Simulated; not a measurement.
**Run report: C₂H₈AlCl, geometry relaxation**

C₂H₈AlCl, computed with RKS PBE0-D4/def2-SVP.

The input holds or restrains some coordinates. Figures and captions count atoms from 1; the log counts them from 0 in places.

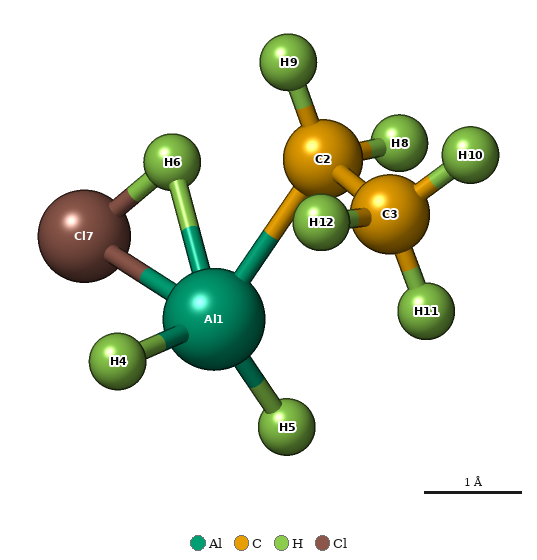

**Figure 1.** The starting structure (ball-and-stick view, seen at a tilt; atoms are numbered from 1 in the order of the input). Sticks mark near contacts. Bond lengths as drawn: Al–C 2.04 Å, Al–Cl 2.26 Å, Al–H 1.56 to 1.97 Å, Cl–H 1.33 Å, C–C 1.55 Å and C–H 1.09 to 1.10 Å.

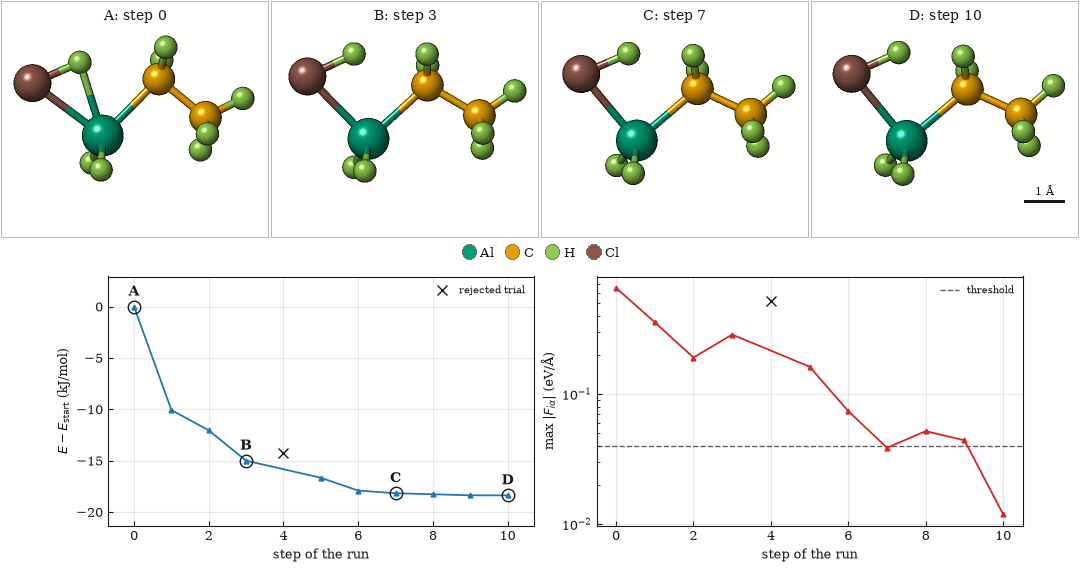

**Figure 2.** Frames of the restrained relaxation (ball-and-stick view, seen on its broad side) above the curves, on which the letters mark them (the first geometry is step 0 here and step 1 in the log).

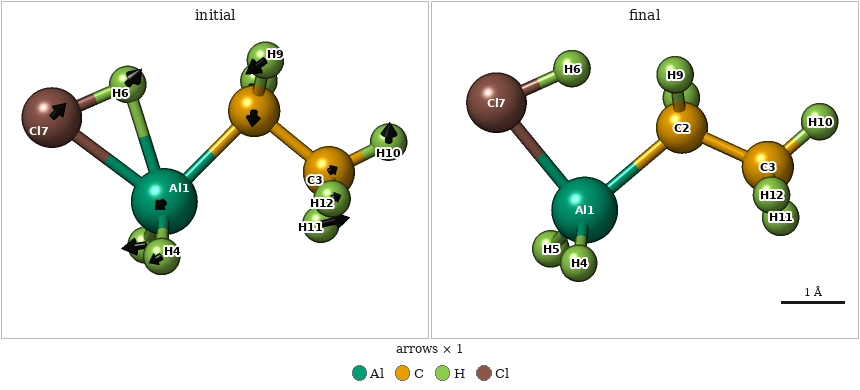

**Figure 3.** Before (left) and after (right) the restrained relaxation, at one scale (ball-and-stick view, seen on its broad side). The black arrows give the displacements, at true length. The largest move after the best rigid fit is that of H11, 0.49 Å. By element the largest moves are H 0.49 Å, Cl 0.34 Å, C 0.29 Å, Al 0.23 Å. Distances before and after: Al1–H6 1.969 → 2.320 Å, Al1–H4 1.556 → 1.597 Å, C2–H9 1.101 → 1.120 Å, C2–C3 1.548 → 1.530 Å. Among the angles that change: Al1–C2–C3 95.2° → 114.1°, Al1–Cl7–H6 60.2° → 75.8°, Al1–C2–H9 127.2° → 112.0°. The energy falls by 18.4 kJ/mol in 10 geometry steps. Largest force component left free by the constraints: 0.65 eV/Å at the start, 0.012 eV/Å at the end. The line search rejected the trial step at point 4 (counted from 0) and went back. (Atoms are counted from 1 in the order of the input.)

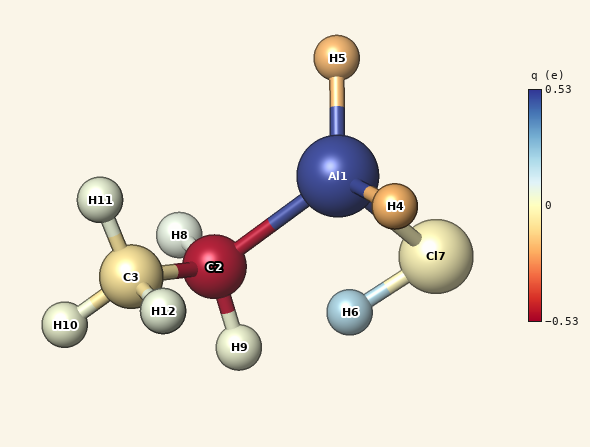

**Figure 4.** Mulliken charges, as the colour of each atom (ball-and-stick view, seen at a tilt; atoms are numbered from 1 in the order of the input). By element: Al +0.50, C −0.51 to −0.08, H −0.19 to +0.23 and Cl −0.03 e.

The input that produced these results follows, with the program's output.

**The input**
```yaml
crystal:
  periodic: [false, false, false]
  atoms:
    - {symbol: Al, position_ang: [-0.544200, 0.817100, 0.861800]}
    - {symbol: C, position_ang: [0.488300, -0.067500, -0.661900]}
    - {symbol: C, position_ang: [-0.079500, -1.485700, -0.412500]}
    - {symbol: H, position_ang: [-0.281400, 0.295500, 2.303600]}
    - {symbol: H, position_ang: [-2.005300, 1.207700, 0.487100]}
    - {symbol: H, position_ang: [0.887500, 1.864200, 0.007300]}
    - {symbol: Cl, position_ang: [0.501400, 2.816700, 0.845500]}
    - {symbol: H, position_ang: [0.146500, 0.238300, -1.665700]}
    - {symbol: H, position_ang: [1.580400, -0.168900, -0.754000]}
    - {symbol: H, position_ang: [0.158300, -2.179100, -1.219700]}
    - {symbol: H, position_ang: [-1.167300, -1.443100, -0.309400]}
    - {symbol: H, position_ang: [0.315400, -1.895000, 0.518000]}
basis:
  gaussian: {orbitals: def2-SVP}
hamiltonian: {xc: pbe0, dispersion: d4}
relax: {f_tol: 0.04, max_steps: 150, escape_saddle: false, constraints: [{distance: [0, 6]}, {distance: [1, 5]}, {distance: [0, 1]}, {distance: [5, 6]}]}
```

Launched with:
```bash
dft run in.yaml --threads 4 --pin off --events-out ev --progress --plain --max-ram 9574MiB
```

**Output**
```
Functional definition: PBE0
  name "PBE0"
  cite "Adamo & Barone, J. Chem. Phys. 110, 6158 (1999) doi:10.1063/1.478522"
  cite "Perdew, Burke & Ernzerhof, Phys. Rev. Lett. 77, 3865 (1996) doi:10.1103/PhysRevLett.77.3865"
  parent pbe
  parameter a = 0.25
  parameter kappa = 0.804
  parameter beta = 0.06672455060314922
  exchange = (1 - a)*pbe_x(kappa = kappa, mu = beta*pi^2/3) + a*exact_x
  correlation = pbe_c(beta = beta)
1111 factors; integrals over basis functions are off by at most 4.9e-4 eV
mean field evaluation 1: about -21299.4549 eV, gradient 4.8e1 eV
mean field evaluation 2: about -21293.1371 eV, gradient 6.7e1 eV
mean field evaluation 4: about -21305.6913 eV, gradient 2.0e0 eV
mean field evaluation 8: about -21305.7166 eV, gradient 1.1e-1 eV
mean field evaluation 16: about -21305.7166 eV, gradient 4.1e-5 eV
mean field -21305.71660776 eV, -782.9706438019 hartree, gradient 4.1e-5 eV, S^2 0.000000; 0 other end points of the search recorded, 0 dependent functions left out
the calculation of the forces begins
reference -21305.71663742 eV, -782.9706448917 hartree; 25, 25 occupied and 79, 79 virtual orbitals, 1111 factors
relax step   1: F+E_penalty+E_count = -21305.91759900 eV  Δ(F+E_penalty+E_count) = +0.000e0 eV  max|allowed force component| = 6.539e-1 eV/Å  Δτ_max = 0.0000 Å  (25 SCF iters, accepted)
  distance Al 0 - Cl 6 held at 2.256534 Å   reaction = -1.6347e0 eV/Å
  distance C 1 - H 5 held at 2.082944 Å   reaction = -1.0752e-1 eV/Å
  distance Al 0 - C 1 held at 2.042115 Å   reaction = +1.2955e-1 eV/Å
  distance H 5 - Cl 6 held at 1.326239 Å   reaction = -6.9787e-1 eV/Å
these checks for a lower state are left out or cut short: starts, cluster_reference, orbital_swaps, neighbouring_geometries, increment
1111 factors; integrals over basis functions are off by at most 5.2e-4 eV
mean field -21305.82003145 eV, -782.9744445521 hartree, gradient 8.7e-6 eV, S^2 0.000000; 0 other end points of the search recorded, 0 dependent functions left out
[... from here on the field's lines of each further geometry are left out, up to the last ...]
relax step   2: F+E_penalty+E_count = -21306.02188220 eV  Δ(F+E_penalty+E_count) = -1.043e-1 eV  max|allowed force component| = 3.556e-1 eV/Å  Δτ_max = 0.1293 Å  (28 SCF iters, accepted)
relax step   3: F+E_penalty+E_count = -21306.04242706 eV  Δ(F+E_penalty+E_count) = -2.054e-2 eV  max|allowed force component| = 1.906e-1 eV/Å  Δτ_max = 0.0622 Å  (27 SCF iters, accepted)
relax step   4: F+E_penalty+E_count = -21306.07298832 eV  Δ(F+E_penalty+E_count) = -3.056e-2 eV  max|allowed force component| = 2.861e-1 eV/Å  Δτ_max = 0.1881 Å  (27 SCF iters, accepted)
relax step   5: F+E_penalty+E_count = -21306.06504400 eV  Δ(F+E_penalty+E_count) = +7.944e-3 eV  max|allowed force component| = 5.145e-1 eV/Å  Δτ_max = 0.1868 Å  (27 SCF iters, rejected (line search))
relax step   6: F+E_penalty+E_count = -21306.09024597 eV  Δ(F+E_penalty+E_count) = -1.726e-2 eV  max|allowed force component| = 1.621e-1 eV/Å  Δτ_max = 0.0902 Å  (26 SCF iters, accepted)
relax step   7: F+E_penalty+E_count = -21306.10314922 eV  Δ(F+E_penalty+E_count) = -1.290e-2 eV  max|allowed force component| = 7.384e-2 eV/Å  Δτ_max = 0.1001 Å  (27 SCF iters, accepted)
relax step   8: F+E_penalty+E_count = -21306.10582537 eV  Δ(F+E_penalty+E_count) = -2.676e-3 eV  max|allowed force component| = 3.865e-2 eV/Å  Δτ_max = 0.0459 Å  (27 SCF iters, accepted)
relax step   9: F+E_penalty+E_count = -21306.10687119 eV  Δ(F+E_penalty+E_count) = -1.046e-3 eV  max|allowed force component| = 5.183e-2 eV/Å  Δτ_max = 0.0722 Å  (27 SCF iters, accepted)
relax step  10: F+E_penalty+E_count = -21306.10791070 eV  Δ(F+E_penalty+E_count) = -1.040e-3 eV  max|allowed force component| = 4.408e-2 eV/Å  Δτ_max = 0.0360 Å  (27 SCF iters, accepted)
the calculation of the forces begins
reference -21305.90860245 eV, -782.9776994763 hartree; 25, 25 occupied and 79, 79 virtual orbitals, 1111 factors
relax step  11: F+E_penalty+E_count = -21306.10801150 eV  Δ(F+E_penalty+E_count) = -1.008e-4 eV  max|allowed force component| = 1.192e-2 eV/Å  Δτ_max = 0.0141 Å  (28 SCF iters, accepted)
  distance Al 0 - Cl 6 held at 2.256534 Å   reaction = -1.8021e0 eV/Å
  distance C 1 - H 5 held at 2.082944 Å   reaction = -1.0463e-1 eV/Å
  distance Al 0 - C 1 held at 2.042115 Å   reaction = +3.4163e-1 eV/Å
  distance H 5 - Cl 6 held at 1.326239 Å   reaction = +1.4852e-1 eV/Å
1111 factors; integrals over basis functions are off by at most 1.6e-3 eV
mean field evaluation 96: about -21305.9086 eV, gradient 7.4e-2 eV
mean field -21305.90857268 eV, -782.9776983825 hartree, gradient 6.2e-6 eV, S^2 0.000000; 1 other end points of the search recorded, 0 dependent functions left out
the calculation of the forces begins
reference -21305.90860245 eV, -782.9776994763 hartree; 25, 25 occupied and 79, 79 virtual orbitals, 1111 factors
Total energy: -21306.10804126 eV, -782.9850287176 hartree
Atom 0 at    -0.707916     0.939569     0.949786 Å, force    -0.989406    -1.528764    -0.010895 eV/Å
Atom 1 at     0.217807    -0.086335    -0.553807 Å, force    -0.212783     0.073019     0.238534 eV/Å
Atom 2 at     0.012592    -1.601756    -0.495721 Å, force    -0.001441     0.004282    -0.006748 eV/Å
Atom 3 at    -0.372926     0.459183     2.435916 Å, force    -0.002965    -0.010087    -0.005256 eV/Å
Atom 4 at    -2.130788     1.585694     0.626854 Å, force     0.001449    -0.004423     0.000906 eV/Å
Atom 5 at     1.227044     1.677398    -0.096267 Å, force    -0.011087     0.189430     0.107932 eV/Å
Atom 6 at     0.728533     2.653835     0.650034 Å, force     1.208790     1.267001    -0.334424 eV/Å
Atom 7 at    -0.140266     0.300856    -1.526470 Å, force    -0.003716     0.005439     0.003357 eV/Å
Atom 8 at     1.323590     0.091033    -0.564767 Å, force     0.007666     0.006615     0.004726 eV/Å
Atom 9 at     0.504657    -2.137028    -1.325435 Å, force    -0.002814     0.001284     0.006438 eV/Å
Atom 10 at    -1.059658    -1.854995    -0.545086 Å, force     0.007762    -0.001011    -0.002680 eV/Å
Atom 11 at     0.397432    -2.027253     0.445062 Å, force    -0.001455    -0.002784    -0.001890 eV/Å
Dipole moment:     0.498772     0.210479    -0.304820 e Å
```

**Trajectory as extended XYZ (Å, eV, eV/Å), 11 frames, from step=1 to step=11**
```
12
Properties=species:S:1:pos:R:3:forces:R:3 step=1 energy=-21305.91760
Al   -0.5442    0.8171    0.8618   -0.7299  -1.5141  -0.1657
C     0.4883   -0.0675   -0.6619   -0.1947  -0.0761  -0.0532
C    -0.0795   -1.4857   -0.4125    0.2016   0.6539   0.1756
H    -0.2814    0.2955    2.3036    0.2383  -0.2643   0.4247
H    -2.0053    1.2077    0.4871   -0.4484   0.0601  -0.2613
H     0.8875    1.8642    0.0073    0.4239  -0.4664  -0.6125
Cl    0.5014    2.8167    0.8455    0.7056   1.8407   0.2510
H     0.1465    0.2383   -1.6657   -0.0647   0.2493   0.0408
H     1.5804   -0.1689   -0.7540    0.1515   0.2366   0.2312
H     0.1583   -2.1791   -1.2197    0.0284  -0.2451  -0.2851
H    -1.1673   -1.4431   -0.3094   -0.4279  -0.2010  -0.0371
H     0.3154   -1.8950    0.5180    0.1165  -0.2737   0.2918
12
Properties=species:S:1:pos:R:3:forces:R:3 step=2 energy=-21306.02188
Al   -0.5801    0.8366    0.8849   -0.7072  -1.6946  -0.2358
C     0.4490   -0.0569   -0.6359   -0.3347   0.0541   0.3285
C    -0.0892   -1.4964   -0.4064    0.2344   0.3556  -0.1690
H    -0.2237    0.2573    2.3193   -0.0129   0.0338   0.0894
H    -2.0596    1.1915    0.4324   -0.0831   0.0595   0.0611
H     0.9944    1.8662   -0.0502    0.0943  -0.3257  -0.2265
Cl    0.5431    2.7912    0.7862    0.8116   1.7422   0.0843
H     0.1170    0.3076   -1.6262   -0.0149  -0.0481   0.0461
H     1.5549   -0.0754   -0.6684   -0.0308  -0.0565   0.0684
H     0.1806   -2.1717   -1.2304    0.0050  -0.1136  -0.0706
H    -1.1908   -1.5175   -0.3278   -0.0156   0.0200  -0.0340
H     0.3045   -1.9324    0.5227    0.0540  -0.0266   0.0580
12
Properties=species:S:1:pos:R:3:forces:R:3 step=3 energy=-21306.04243
Al   -0.5965    0.8530    0.8918   -0.8000  -1.7002  -0.1444
C     0.4246   -0.0601   -0.6227   -0.3231  -0.0070   0.3288
C    -0.0764   -1.5129   -0.4260    0.0981   0.1906  -0.0954
H    -0.2348    0.3014    2.3436   -0.0240   0.0434   0.0036
H    -2.0863    1.2334    0.4699    0.0090   0.0304   0.0582
H     1.0310    1.8489   -0.0515    0.0566  -0.2044  -0.1415
Cl    0.5585    2.7869    0.7583    0.8845   1.6478  -0.0244
H     0.0981    0.3050   -1.6138    0.0113  -0.0003   0.0223
H     1.5313   -0.0650   -0.6365    0.0070   0.0015   0.0177
H     0.2117   -2.1779   -1.2568    0.0177  -0.0083   0.0012
H    -1.1802   -1.5582   -0.3593    0.0585   0.0055  -0.0170
H     0.3190   -1.9543    0.5030    0.0044   0.0009  -0.0089
12
Properties=species:S:1:pos:R:3:forces:R:3 step=4 energy=-21306.07299
Al   -0.6456    0.9056    0.9192   -0.9879  -1.7173   0.0801
C     0.3435   -0.0715   -0.5765   -0.4126  -0.2455   0.2833
C    -0.0419   -1.5673   -0.4764   -0.0838  -0.0023  -0.1101
H    -0.2819    0.4262    2.4066   -0.0239   0.0256  -0.0992
H    -2.1464    1.3682    0.5827    0.1631   0.0123   0.0021
H     1.1148    1.8047   -0.1035    0.0049   0.0986   0.0864
Cl    0.6401    2.7470    0.7000    1.0611   1.3823  -0.3211
H     0.0301    0.3076   -1.5654    0.0176   0.0588  -0.0411
H     1.4515   -0.0149   -0.5543    0.0628   0.0704  -0.0104
H     0.3434   -2.1843   -1.3175   -0.0469   0.2225   0.2033
H    -1.1460   -1.7043   -0.4729    0.2861   0.0636  -0.0014
H     0.3385   -2.0169    0.4580   -0.0404   0.0310  -0.0718
12
Properties=species:S:1:pos:R:3:forces:R:3 step=5 energy=-21306.06504 accepted=F
Al   -0.6819    0.9291    0.9661   -1.1104  -1.5305  -0.0015
C     0.2725   -0.0666   -0.5398   -0.7888  -0.9507   0.2976
C    -0.0150   -1.5993   -0.5141   -0.0376   0.1807  -0.1778
H    -0.3161    0.4947    2.4678    0.0452   0.0531  -0.1226
H    -2.1601    1.4928    0.6625    0.1745  -0.0809   0.0261
H     1.2562    1.7002   -0.0405   -0.0925   0.2821   0.0247
Cl    0.6246    2.7167    0.5311    1.2212   1.2770  -0.3022
H    -0.0507    0.3161   -1.5234    0.0410   0.1883  -0.0081
H     1.3732    0.0393   -0.5062    0.3404   0.1177  -0.0257
H     0.4513   -2.1595   -1.3626   -0.1708   0.3226   0.3545
H    -1.1103   -1.8079   -0.5614    0.4167   0.1323   0.0080
H     0.3564   -2.0553    0.4206   -0.0389   0.0083  -0.0731
12
Properties=species:S:1:pos:R:3:forces:R:3 step=6 energy=-21306.09025
Al   -0.6635    0.9079    0.9392   -0.9188  -1.6213  -0.0088
C     0.3141   -0.0815   -0.5560   -0.4484  -0.1179   0.3138
C    -0.0320   -1.5801   -0.4901   -0.0100   0.0293  -0.1022
H    -0.2790    0.4544    2.4231   -0.0098   0.0209  -0.0207
H    -2.1415    1.4218    0.6085    0.0491  -0.0297   0.0170
H     1.1734    1.7514   -0.0651   -0.0375   0.1839   0.0608
Cl    0.6111    2.7416    0.6148    1.1472   1.3202  -0.3306
H    -0.0006    0.3162   -1.5379    0.0143   0.0513  -0.0189
H     1.4209    0.0042   -0.5304    0.1303   0.0694  -0.0046
H     0.3835   -2.1603   -1.3372   -0.0327   0.0850   0.1235
H    -1.1281   -1.7352   -0.5085    0.1326   0.0073  -0.0041
H     0.3419   -2.0402    0.4397   -0.0162   0.0016  -0.0251
12
Properties=species:S:1:pos:R:3:forces:R:3 step=7 energy=-21306.10315
Al   -0.6937    0.9344    0.9360   -1.0041  -1.5929  -0.0194
C     0.2474   -0.0819   -0.5646   -0.2276   0.0394   0.2687
C    -0.0052   -1.5937   -0.4940    0.0203   0.0738   0.0330
H    -0.3248    0.4651    2.4174   -0.0099  -0.0060   0.0015
H    -2.1486    1.5080    0.6163    0.0229   0.0208   0.0094
H     1.2205    1.6857   -0.0474   -0.0054   0.1742   0.0458
Cl    0.6930    2.6898    0.6399    1.1620   1.2771  -0.3135
H    -0.0951    0.3030   -1.5446    0.0369   0.0270   0.0419
H     1.3562    0.0739   -0.5540   -0.0199  -0.0187  -0.0471
H     0.4565   -2.1525   -1.3261   -0.0076   0.0228   0.0112
H    -1.0880   -1.8086   -0.5238    0.0570  -0.0152  -0.0089
H     0.3819   -2.0232    0.4450   -0.0246  -0.0024  -0.0226
12
Properties=species:S:1:pos:R:3:forces:R:3 step=8 energy=-21306.10582
Al   -0.7064    0.9395    0.9361   -0.9921  -1.5514  -0.0275
C     0.2257   -0.0811   -0.5671   -0.2174   0.0765   0.2418
C     0.0093   -1.5954   -0.4908   -0.0052   0.0386   0.0095
H    -0.3583    0.4570    2.4177   -0.0054  -0.0149   0.0065
H    -2.1434    1.5521    0.6167    0.0002   0.0239  -0.0017
H     1.2392    1.6627   -0.0467   -0.0108   0.1668   0.0538
Cl    0.7217    2.6635    0.6529    1.1830   1.2834  -0.2895
H    -0.1340    0.2974   -1.5428    0.0045   0.0182   0.0224
H     1.3310    0.0998   -0.5823    0.0123  -0.0368  -0.0134
H     0.4790   -2.1474   -1.3226    0.0143   0.0176   0.0090
H    -1.0676   -1.8344   -0.5206    0.0255  -0.0127   0.0038
H     0.4039   -2.0135    0.4496   -0.0089  -0.0093  -0.0147
12
Properties=species:S:1:pos:R:3:forces:R:3 step=9 energy=-21306.10687
Al   -0.7087    0.9438    0.9467   -0.9972  -1.5621  -0.0209
C     0.2146   -0.0878   -0.5545   -0.1590   0.1441   0.1788
C     0.0176   -1.6047   -0.4900   -0.0200   0.0518   0.0094
H    -0.3870    0.4287    2.4231   -0.0091   0.0143   0.0182
H    -2.1192    1.6127    0.6180   -0.0055  -0.0078   0.0063
H     1.2113    1.6861   -0.1090    0.0105   0.1685   0.1184
Cl    0.7411    2.6507    0.6703    1.2064   1.2543  -0.3251
H    -0.1498    0.2974   -1.5264   -0.0099  -0.0286   0.0087
H     1.3201    0.0996   -0.5756   -0.0292  -0.0212   0.0168
H     0.5056   -2.1414   -1.3203    0.0107  -0.0005  -0.0103
H    -1.0543   -1.8597   -0.5323    0.0030  -0.0141  -0.0008
H     0.4086   -2.0251    0.4503   -0.0008   0.0013   0.0004
12
Properties=species:S:1:pos:R:3:forces:R:3 step=10 energy=-21306.10791
Al   -0.7095    0.9437    0.9491   -0.9929  -1.5472  -0.0115
C     0.2165   -0.0860   -0.5517   -0.2325   0.0495   0.2196
C     0.0144   -1.6031   -0.4956   -0.0031   0.0441  -0.0112
H    -0.3774    0.4529    2.4316    0.0077   0.0055   0.0112
H    -2.1327    1.5917    0.6312    0.0042  -0.0028  -0.0056
H     1.2356    1.6704   -0.0875   -0.0149   0.1860   0.0927
Cl    0.7264    2.6565    0.6385    1.2066   1.2632  -0.3159
H    -0.1438    0.3022   -1.5233    0.0024  -0.0016   0.0014
H     1.3218    0.0941   -0.5658    0.0183   0.0043   0.0077
H     0.5051   -2.1363   -1.3277   -0.0066   0.0079   0.0123
H    -1.0579   -1.8565   -0.5423    0.0098  -0.0057  -0.0043
H     0.4018   -2.0293    0.4435    0.0010  -0.0031   0.0036
12
Properties=species:S:1:pos:R:3:forces:R:3 step=11 energy=-21306.10801
Al   -0.7079    0.9396    0.9498   -0.9894  -1.5288  -0.0109
C     0.2178   -0.0863   -0.5538   -0.2128   0.0730   0.2385
C     0.0126   -1.6018   -0.4957   -0.0014   0.0043  -0.0067
H    -0.3729    0.4592    2.4359   -0.0030  -0.0101  -0.0053
H    -2.1308    1.5857    0.6269    0.0014  -0.0044   0.0009
H     1.2270    1.6774   -0.0963   -0.0111   0.1894   0.1079
Cl    0.7285    2.6538    0.6500    1.2088   1.2670  -0.3344
H    -0.1403    0.3009   -1.5265   -0.0037   0.0054   0.0034
H     1.3236    0.0910   -0.5648    0.0077   0.0066   0.0047
H     0.5047   -2.1370   -1.3254   -0.0028   0.0013   0.0064
H    -1.0597   -1.8550   -0.5451    0.0078  -0.0010  -0.0027
H     0.3974   -2.0273    0.4451   -0.0015  -0.0028  -0.0019
```

**Results in brief**

| quantity | value |
| --- | --- |
| outcome | converged under the restraints of the input |
| total energy | −21306.1080 eV |
| mean-field energy | −21305.9086 eV |
| dispersion energy | −0.1994 eV |
| SCF solution under orbital rotations | stable |
| largest force (length of the vector) at the end, held atoms and coordinates included | 1.821 eV/Å |
| dipole moment | 2.98 D |
| hardware | 4 threads of Arm Neoverse V1, 23 GiB of memory available, shared host |
| wall time | 20 s (CPU time 70 s) |
| peak memory | 0.23 GiB |
